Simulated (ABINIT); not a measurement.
## WS2: geometry relaxation (part 1 of 3)

- system: WS2 (slab, 6 atoms in the cell)
- method: Kohn-Sham DFT of a periodic cell, PBE with D3(BJ), JTH PAW PBE v2.0, no spin polarisation (ABINIT 10.8.3)

The structure derives from a Materials Project entry.

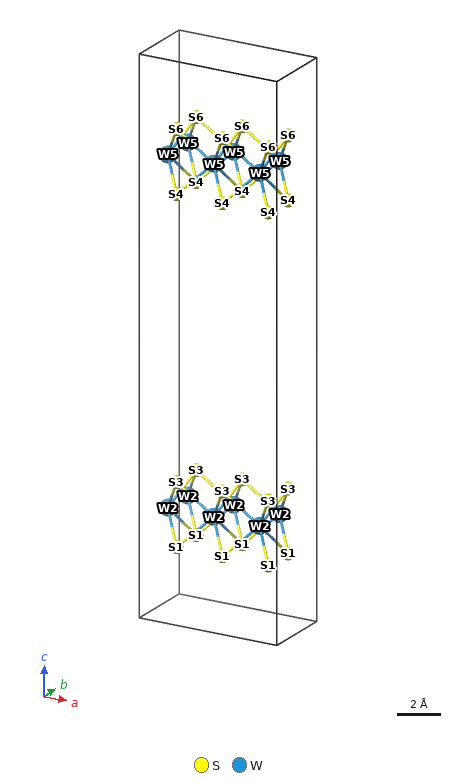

The structure as given in the input (ball-and-stick view of the 3 × 2 repeat of the cell, with the vacuum cut short, seen slightly off an axis; atoms are numbered from 1 in the order of the input). An atom can appear more than once, as a periodic image.

Input:
```
pp_dirpath "./"
pseudos "S.GGA_PBE-JTH.xml, W.GGA_PBE-JTH.xml"

acell 3*1.0 Angstrom
rprim
     3.1835163551     0.0000000000     0.0000000000
    -1.5917581776     2.7570060369     0.0000000000
     0.0000000000     0.0000000000    35.0695015113
ntypat 2
znucl 16 74
natom 6
typat 1 2 1 1 2 1
xcart
     1.5917581776     0.9190020307     7.5000000000
     0.0000000000     1.8380040063     9.0594618107
     1.5917581776     0.9190020307    10.6189236213
     1.5917581776     0.9190020307    24.4505778900
     0.0000000000     1.8380040063    26.0100397007
     1.5917581776     0.9190020307    27.5695015113 Angstrom
chkprim 0
chksymtnons 0
tolsym 1.0e-6

ecut 20.0
pawecutdg 40.0
pawxcdev 0
pawovlp -1

kptopt 1
ngkpt 10 10 1
nshiftk 1
shiftk 0.0 0.0 0.0

ixc 11
vdw_xc 7

nband 32
occopt 3
tsmear 0.05 eV

nstep 120
tolvrs 1.0e-9

iomode 3
prtwf 0
prtden 0
prteig 0
prtebands 0

ionmov 22
ntime 60
tolmxf 0.0005
```

Launch command:
```bash
mpirun --bind-to none -np 4 abinit run.abi > log 2>&1
```

The program's output:
```
.Version 10.8.3 of ABINIT
 Symmetries : space group P-6 m 2 (#187); Bravais hP (primitive hexag.)
================================================================================
 Values of the parameters that define the memory need of the present run
     intxc =       0    ionmov =      22      iscf =      17    lmnmax =      18
     lnmax =       6     mgfft =     270  mpssoang =       3    mqgrid =   18868
     natom =       6  nloc_mem =       2    nspden =       1   nspinor =       1
    nsppol =       1      nsym =      12    n1xccc =       1    ntypat =       2
    occopt =       3   xclevel =       2
       mpw =        8970          nfft =      196830          nkpt =          14
Pmy_natom=         2
 PAW method is used; the additional fine FFT grid is defined by:
   mgfftf=       384    nfftf =    497664
================================================================================
================================================================================

--------------------------------------------------------------------------------
------------- Echo of variables that govern the present computation ------------
--------------------------------------------------------------------------------
 -outvars: echo values of preprocessed input variables --------
            acell      1.8897261259E+00  1.8897261259E+00  1.8897261259E+00 Bohr
              amu      3.20660000E+01  1.83850000E+02
          chkprim           0
      chksymtnons           0
             ecut      2.00000000E+01 Hartree
           ionmov          22
              ixc          11
         kptrlatt       10    0    0      0   10    0      0    0    1
          kptrlen      6.01597403E+01
            natom           6
            nband          32
            ngfft          27      27     270
          ngfftdg          36      36     384
             nkpt          14
            nstep         120
             nsym          12
            ntime          60
           ntypat           2
           occopt           3
        pawecutdg      4.00000000E+01 Hartree
          pawovlp     -1.0000000000E+00
         pawxcdev           0
           prtden           0
        prtebands           0
           prteig           0
            prtwf           0
            rprim      3.1835163551E+00  0.0000000000E+00  0.0000000000E+00
                      -1.5917581776E+00  2.7570060369E+00  0.0000000000E+00
                       0.0000000000E+00  0.0000000000E+00  3.5069501511E+01
          spgroup         187
           tolmxf      5.00000000E-04
           tolsym      1.00000000E-06
           tolvrs      1.00000000E-09
           tsmear      1.83746611E-03 Hartree
            typat      1  2  1  1  2  1
           useylm           1
           vdw_xc           7
           xangst      1.5917581776E+00  9.1900199400E-01  7.5000000001E+00
                       3.2169194741E-17  1.8380040063E+00  9.0594618107E+00
                       1.5917581776E+00  9.1900199400E-01  1.0618923621E+01
                       1.5917581776E+00  9.1900199400E-01  2.4450577890E+01
                       3.2169194741E-17  1.8380040063E+00  2.6010039701E+01
                       1.5917581776E+00  9.1900199400E-01  2.7569501511E+01
            xcart      3.0079870143E+00  1.7366620778E+00  1.4172945944E+01
                       6.0790967751E-17  3.4733241902E+00  1.7119901670E+01
                       3.0079870143E+00  1.7366620778E+00  2.0066857396E+01
                       3.0079870143E+00  1.7366620778E+00  4.6204895832E+01
                       6.0790967751E-17  3.4733241902E+00  4.9151851558E+01
                       3.0079870143E+00  1.7366620778E+00  5.2098807284E+01
             xred      6.6666666336E-01  3.3333332670E-01  2.1386103813E-01
                       3.3333333002E-01  6.6666666003E-01  2.5832878770E-01
                       6.6666666336E-01  3.3333332670E-01  3.0279653727E-01
                       6.6666666336E-01  3.3333332670E-01  6.9720346273E-01
                       3.3333333002E-01  6.6666666003E-01  7.4167121230E-01
                       6.6666666336E-01  3.3333332670E-01  7.8613896187E-01
            znucl       16.00000   74.00000

================================================================================

 chkinp: Checking input parameters for consistency.

================================================================================
== DATASET  1 ==================================================================

--- !DatasetInfo
iteration_state: {dtset: 1, }
dimensions: {natom: 6, nkpt: 14, mband: 32, nsppol: 1, nspinor: 1, nspden: 1, mpw: 8970, }
cutoff_energies: {ecut:  20.0, pawecutdg:  40.0, }
electrons: {nelect:   5.20000000E+01, charge:   0.00000000E+00, occopt:   3.00000000E+00, tsmear:   1.83746611E-03, }
meta: {optdriver: 0, ionmov: 22, optcell: 0, iscf: 17, paral_kgb: 0, }
...

 Exchange-correlation functional for the present dataset will be:
  GGA: Perdew-Burke-Ernzerhof functional - ixc=11
  J.P.Perdew, K.Burke, M.Ernzerhof, PRL 77, 3865 (1996)

 Real(R)+Recip(G) space primitive vectors, cartesian coordinates (Bohr,Bohr^-1):
 R(1)=  6.0159740  0.0000000  0.0000000  G(1)=  0.1662241  0.0959695  0.0000000
 R(2)= -3.0079870  5.2099863  0.0000000  G(2)=  0.0000000  0.1919391  0.0000000
 R(3)=  0.0000000  0.0000000 66.2717532  G(3)=  0.0000000  0.0000000  0.0150894
 Unit cell volume ucvol=  2.0771650E+03 bohr^3
 Angles (23,13,12)=  9.00000000E+01  9.00000000E+01  1.20000000E+02 degrees

 Coarse grid specifications (used for wave-functions):

 getcut: wavevector=  0.0000  0.0000  0.0000  ngfft=  27  27 270
         ecut(hartree)=     20.000   => boxcut(ratio)=   2.02374

 Fine grid specifications (used for densities):

 getcut: wavevector=  0.0000  0.0000  0.0000  ngfft=  36  36 384
         ecut(hartree)=     40.000   => boxcut(ratio)=   2.03520

--- Pseudopotential description ------------------------------------------------
- pspini: atom type   1  psp file is ./S.GGA_PBE-JTH.xml
 Pseudopotential format is: paw10
 basis_size (lnmax)=  4 (lmn_size=  8), orbitals=   0   0   1   1
 Spheres core radius: rc_sph= 1.90380259
 Shapefunction is SIN type: shapef(r)=[sin(pi*r/rshp)/(pi*r/rshp)]**2
 Radius for shape functions =  1.40128485
 Compensation charge density is not taken into account in XC energy/potential

- pspini: atom type   2  psp file is ./W.GGA_PBE-JTH.xml
 Pseudopotential format is: paw10
 basis_size (lnmax)=  6 (lmn_size= 18), orbitals=   0   0   1   1   2   2
 Spheres core radius: rc_sph= 2.41188978
 Shapefunction is BESSEL type: shapef(r,l)=aa(1,l)*jl(q(1,l)*r)+aa(2,l)*jl(q(2,l)*r)
 Radius for shape functions =  2.10354610
 Compensation charge density is not taken into account in XC energy/potential

   5.56838800E+03                                ecore*ucvol(ha*bohr**3)
--------------------------------------------------------------------------------

================================================================================

=== [ionmov=22] Limited-memory Broyden-Fletcher-Goldfarb-Shanno method
================================================================================

--- Iteration: ( 1/60) Internal Cycle: (1/1)
--------------------------------------------------------------------------------

---SELF-CONSISTENT-FIELD CONVERGENCE--------------------------------------------

--- !BeginCycle
iteration_state: {dtset: 1, itime: 1, icycle: 1, }
solver: {iscf: 17, nstep: 120, nline: 4, wfoptalg: 10, }
tolerances: {tolvrs: 1.00E-09, }
...

     iter   Etot(hartree)      deltaE(h)  residm     nres2
 ETOT  1  -176.35349180824    -1.764E+02 6.262E+00 7.690E+00
 ETOT  2  -179.68398008424    -3.330E+00 2.128E-02 1.714E+01
 ETOT  3  -179.62650757597     5.747E-02 1.315E-02 3.680E+00
 ETOT  4  -179.61220227061     1.431E-02 9.407E-03 1.253E-01
 ETOT  5  -179.61169455406     5.077E-04 2.920E-03 3.851E-02
 ETOT  6  -179.61112934439     5.652E-04 1.636E-03 1.320E-02
 ETOT  7  -179.61068364542     4.457E-04 7.148E-04 6.992E-03
 ETOT  8  -179.61037136878     3.123E-04 6.242E-04 4.262E-03
 ETOT  9  -179.61005423583     3.171E-04 6.571E-04 2.370E-03
 ETOT 10  -179.60986593489     1.883E-04 4.921E-04 1.571E-03
[... 52 further cycles ...]
 ETOT 63  -179.60975865697    -6.258E-08 3.485E-09 4.718E-08
 ETOT 64  -179.60975866512    -8.154E-09 2.953E-09 4.461E-08
 ETOT 65  -179.60975870730    -4.218E-08 2.149E-09 2.784E-08
 ETOT 66  -179.60975875456    -4.726E-08 1.708E-09 1.449E-08
 ETOT 67  -179.60975875967    -5.109E-09 1.315E-09 1.138E-08
 ETOT 68  -179.60975876964    -9.966E-09 1.105E-09 8.101E-09
 ETOT 69  -179.60975877073    -1.099E-09 8.607E-10 7.558E-09
 ETOT 70  -179.60975878108    -1.035E-08 6.625E-10 4.301E-09
 ETOT 71  -179.60975878324    -2.155E-09 5.710E-10 2.343E-09
 ETOT 72  -179.60975878678    -3.549E-09 5.197E-10 6.267E-10

 At SCF step   72       nres2   =  6.27E-10 < tolvrs=  1.00E-09 =>converged.

 Cartesian components of stress tensor (hartree/bohr^3)
  sigma(1 1)=  1.90400963E-05  sigma(3 2)=  0.00000000E+00
  sigma(2 2)=  1.90400963E-05  sigma(3 1)=  0.00000000E+00
  sigma(3 3)= -1.69712462E-05  sigma(2 1)=  2.37510570E-14

--- !ResultsGS
iteration_state: {dtset: 1, itime: 1, icycle: 1, }
comment   : Summary of ground state results
lattice_vectors:
- [  6.0159740,   0.0000000,   0.0000000, ]
- [ -3.0079870,   5.2099863,   0.0000000, ]
- [  0.0000000,   0.0000000,  66.2717532, ]
lattice_lengths: [   6.01597,    6.01597,   66.27175, ]
lattice_angles: [ 90.000,  90.000, 120.000, ] # degrees, (23, 13, 12)
lattice_volume:   2.0771650E+03
convergence: {deltae: -3.549E-09, res2:  6.267E-10, residm:  5.197E-10, diffor: null, }
etotal    :  -1.79609759E+02
entropy   :   0.00000000E+00
fermie    :  -1.48310553E-02
cartesian_stress_tensor: # hartree/bohr^3
- [  1.90400963E-05,   2.37510570E-14,   0.00000000E+00, ]
- [  2.37510570E-14,   1.90400963E-05,   0.00000000E+00, ]
- [  0.00000000E+00,   0.00000000E+00,  -1.69712462E-05, ]
pressure_GPa:  -2.0702E-01
xred      :
- [  6.6667E-01,   3.3333E-01,   2.1386E-01,  S]
- [  3.3333E-01,   6.6667E-01,   2.5833E-01,  W]
- [  6.6667E-01,   3.3333E-01,   3.0280E-01,  S]
- [  6.6667E-01,   3.3333E-01,   6.9720E-01,  S]
- [  3.3333E-01,   6.6667E-01,   7.4167E-01,  W]
- [  6.6667E-01,   3.3333E-01,   7.8614E-01,  S]
cartesian_forces: # hartree/bohr
- [  2.98388392E-28,   3.79004160E-28,  -3.47071919E-03, ]
- [ -2.38710713E-28,  -5.51278779E-28,   2.57356703E-06, ]
- [ -5.96776784E-29,   5.85733702E-28,   3.56340491E-03, ]
- [ -2.38710713E-28,   2.75639389E-28,  -3.56340491E-03, ]
- [  2.98388392E-28,  -3.44549237E-29,  -2.57356703E-06, ]
- [ -5.96776784E-29,  -6.54643550E-28,   3.47071919E-03, ]
force_length_stats: {min:   2.57356703E-06, max:   3.56340491E-03, mean:   2.34556589E-03, }
...

 Integrated electronic density in atomic spheres:
 ------------------------------------------------
 Atom  Sphere_radius  Integrated_density
    1        1.90380          3.61128423
    2        2.41189         11.72506526
    3        1.90380          3.61824914
    4        1.90380          3.61824914
    5        2.41189         11.72506526
    6        1.90380          3.61128423

---OUTPUT-----------------------------------------------------------------------

 Cartesian coordinates (xcart) [bohr]
  3.00798701427509E+00  1.73666207782315E+00  1.41729459444029E+01
  6.07909677513465E-17  3.47332419022828E+00  1.71199016703436E+01
  3.00798701427509E+00  1.73666207782315E+00  2.00668573962844E+01
  3.00798701427509E+00  1.73666207782315E+00  4.62048958323707E+01
  6.07909677513465E-17  3.47332419022828E+00  4.91518515583114E+01
  3.00798701427509E+00  1.73666207782315E+00  5.20988072842522E+01
 Reduced coordinates (xred)
  6.66666663358320E-01  3.33333326695698E-01  2.13861038134043E-01
  3.33333330024986E-01  6.66666660029032E-01  2.58328787701213E-01
  6.66666663358320E-01  3.33333326695698E-01  3.02796537268384E-01
  6.66666663358320E-01  3.33333326695698E-01  6.97203462734468E-01
  3.33333330024986E-01  6.66666660029032E-01  7.41671212301638E-01
  6.66666663358320E-01  3.33333326695698E-01  7.86138961868809E-01
 Cartesian forces (fcart) [Ha/bohr]; max,rms= 3.56340E-03 1.65810E-03 (free atoms)
  2.98388391794248E-28  3.79004160318672E-28 -3.47071919204865E-03
 -2.38710713435399E-28 -5.51278778641799E-28  2.57356703345293E-06
 -5.96776783588497E-29  5.85733702301229E-28  3.56340490854260E-03
 -2.38710713435399E-28  2.75639389314406E-28 -3.56340490854260E-03
  2.98388391794248E-28 -3.44549236594304E-29 -2.57356703345293E-06
 -5.96776783588497E-29 -6.54643549633077E-28  3.47071919204865E-03
 Gradient of E wrt nuclear positions in reduced coordinates (gred)
 -1.79509681543626E-27 -1.07705808926175E-27  2.30010645820749E-01
  1.43607745234901E-27  2.15411617852351E-27 -1.70554799357908E-04
  3.59019363087252E-28 -3.23117426778526E-27 -2.36153090752040E-01
  1.43607745234901E-27 -2.15411617852351E-27  2.36153090752040E-01
 -1.79509681543626E-27  1.07705808926175E-27  1.70554799357908E-04
  3.59019363087252E-28  3.23117426778526E-27 -2.30010645820749E-01
 Total energy (etotal) [Ha]= -1.79609758786785E+02

--- Iteration: ( 2/60) Internal Cycle: (1/1)
--------------------------------------------------------------------------------

---SELF-CONSISTENT-FIELD CONVERGENCE--------------------------------------------

--- !BeginCycle
iteration_state: {dtset: 1, itime: 2, icycle: 1, }
solver: {iscf: 17, nstep: 120, nline: 4, wfoptalg: 10, }
tolerances: {tolvrs: 1.00E-09, }
...

     iter   Etot(hartree)      deltaE(h)  residm     nres2
 ETOT  1  -179.60982358173    -1.796E+02 4.371E-07 4.328E-03
 ETOT  2  -179.60980699758     1.658E-05 2.632E-08 9.933E-04
 ETOT  3  -179.60980350782     3.490E-06 1.032E-07 1.383E-04
 ETOT  4  -179.60980303722     4.706E-07 1.379E-08 4.953E-06
 ETOT  5  -179.60980297479     6.243E-08 3.196E-09 1.981E-06
 ETOT  6  -179.60980289152     8.326E-08 6.021E-10 7.228E-07
 ETOT  7  -179.60980288964     1.878E-09 1.431E-09 5.076E-07
 ETOT  8  -179.60980290219    -1.255E-08 1.921E-10 2.768E-07
 ETOT  9  -179.60980294240    -4.021E-08 3.956E-10 1.813E-07
 ETOT 10  -179.60980298591    -4.351E-08 1.770E-10 1.154E-07
 ETOT 11  -179.60980300588    -1.997E-08 2.094E-10 9.267E-08
 ETOT 12  -179.60980302741    -2.153E-08 1.429E-10 6.655E-08
 ETOT 13  -179.60980303583    -8.422E-09 1.186E-10 5.833E-08
 ETOT 14  -179.60980304731    -1.149E-08 4.090E-11 4.696E-08
 ETOT 15  -179.60980305887    -1.156E-08 7.957E-11 3.827E-08
 ETOT 16  -179.60980307140    -1.253E-08 2.653E-11 3.090E-08
 ETOT 17  -179.60980308856    -1.716E-08 5.107E-11 2.187E-08
 ETOT 18  -179.60980310676    -1.819E-08 4.617E-11 1.323E-08
 ETOT 19  -179.60980312576    -1.901E-08 3.068E-11 3.284E-09
 ETOT 20  -179.60980313018    -4.420E-09 6.579E-11 1.123E-09
 ETOT 21  -179.60980313120    -1.015E-09 1.987E-11 4.486E-10

 At SCF step   21       nres2   =  4.49E-10 < tolvrs=  1.00E-09 =>converged.

 Cartesian components of stress tensor (hartree/bohr^3)
  sigma(1 1)=  2.00444412E-05  sigma(3 2)=  0.00000000E+00
  sigma(2 2)=  2.00444411E-05  sigma(3 1)=  0.00000000E+00
  sigma(3 3)= -1.32236993E-05  sigma(2 1)=  2.37689373E-14
```

Cost: the PBE+D3(BJ) relaxation behind this (6 atoms in its input) needed 7.7 min (wall time) on 4 MPI ranks of Arm Neoverse V2. The host was shared with other jobs, which can slow a run.
